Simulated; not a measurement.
ZrS2 (slab)

The calculation's input:

```
crystal:
  lattice:
    - [3.6488385572, 0.0, 0.0]
    - [-1.8244192786, 3.1599868848, 0.0]
    - [0.0, 0.0, 23.3343004398]
  atoms:
    - { symbol: S, position: [0.6666666667, 0.3333333333, 0.1928491498] }
    - { symbol: Zr, position: [0.0, 0.0, 0.2553569208] }
    - { symbol: S, position: [0.3333333333, 0.6666666667, 0.3178646919] }
    - { symbol: S, position: [1.2222222222, -0.2222222222, 0.4438594697] }
    - { symbol: Zr, position: [0.5555555556, -0.5555555556, 0.5063672408] }
    - { symbol: S, position: [0.8888888889, 0.1111111111, 0.5688750119] }
basis:
  ecutwfc: 420
kpoints:
  mp_grid: { grid: [9, 9, 1] }
hamiltonian:
  xc: pbe
  pseudopotentials: { kind: paw, paw: { folder: soft_1 } }
  dispersion: d3bj
scf:
  occupations: { method: gaussian, width: 0.05 }
output:
  forces: true
  eigenvalues: true
  write_density: true
  write_potential: true
  elf: true
  volumetric_format: npy
efield:
  axis: 3
  dipole_correction: true
  ramp_width: 0.04
```

Launched as:

```sh
dft run input.yaml --threads 1 --pin off --max-ram 3072MiB --backend cpu --events-out ev --progress --plain --runs-dir out
```

A point of a scan over the structure, not its minimum; PAW files of the earlier set (soft_1).

All numbers below come from DFT PBE+D3(BJ), scalar-relativistic, plane waves, PAW.

Core electrons are frozen (PAW), and the valence fields are smoothed inside the atomic spheres.

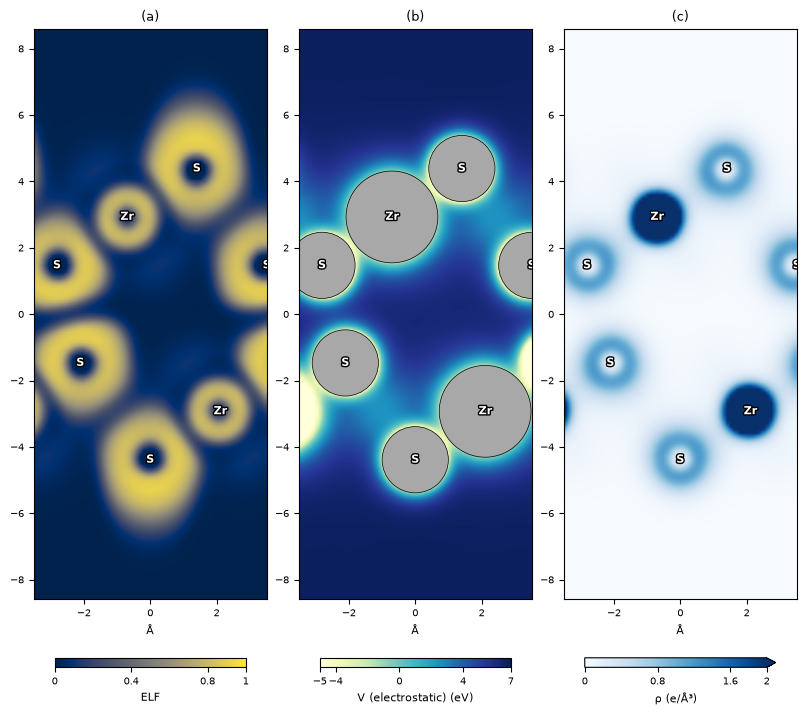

Figure 1. (a) electron localisation function; (b) electrostatic potential (local pseudopotential plus Hartree) felt by an electron; (c) valence charge density (pseudo) on the (110) plane of the calculation cell, a cut from vacuum to vacuum. Grey discs cover the atomic cores in the potential map.

What does the map show?

The plane passes through S and Zr nuclei. Zr–S (2.56 Å): ρ at the midpoint is about 0.44 e/Å³; the ELF peaks at about 0.85 in the valence shell of S, 0.8 Å from its nucleus, and is about 0.40 at the midpoint. The density dies away to nearly zero in the vacuum. The features right at Zr lie inside the PAW spheres, where the map follows smoothed inner orbitals and isn't to be read closely. Outside the cores the potential energy rises away from the atoms and is highest in the vacuum; its zero is arbitrary.

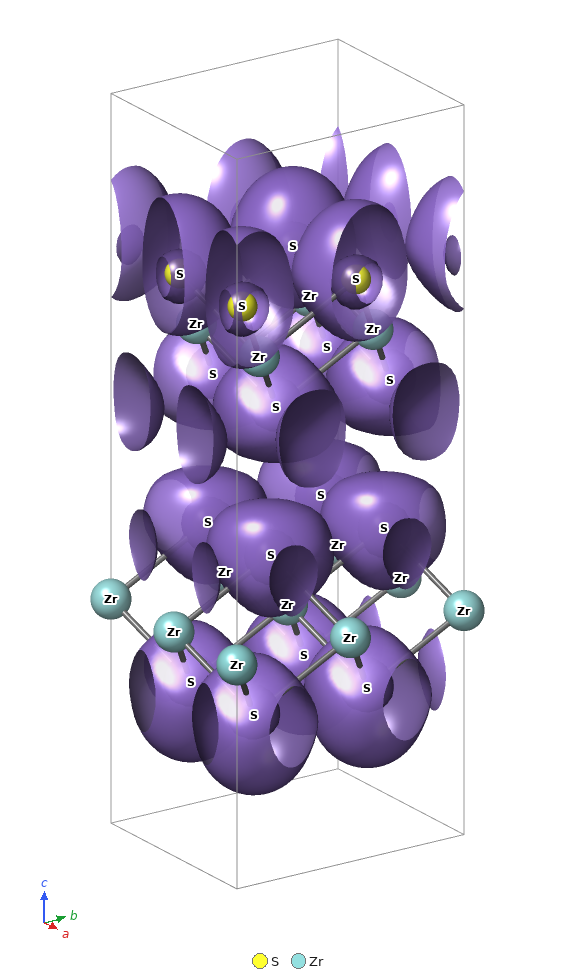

Figure 2. Isosurface of the ELF at 0.65 (purple), seen slightly off an axis. Only the valence region is drawn (cores and ρ < 0.01 e/Å³ removed). Sticks mark near contacts.

What do the ELF domains correspond to?

The ELF exceeds this value in four regions wrapped around S (the valence shell of each), counted in one cell of 6 atoms. Counts are for one cell; the picture repeats the cell along the surface.

Does the calculation make it a metal, or give it a gap?

It is gapped, with a Kohn–Sham gap of 0.90 eV on the k-point mesh, an upper bound to the gap of this method.

Cost: the PBE+D3(BJ) single point behind this (6 atoms in its input) took 26 s (wall time) on one thread of Arm Neoverse V1, with a peak memory of 0.47 GiB. The host was shared, and the program was a development build.
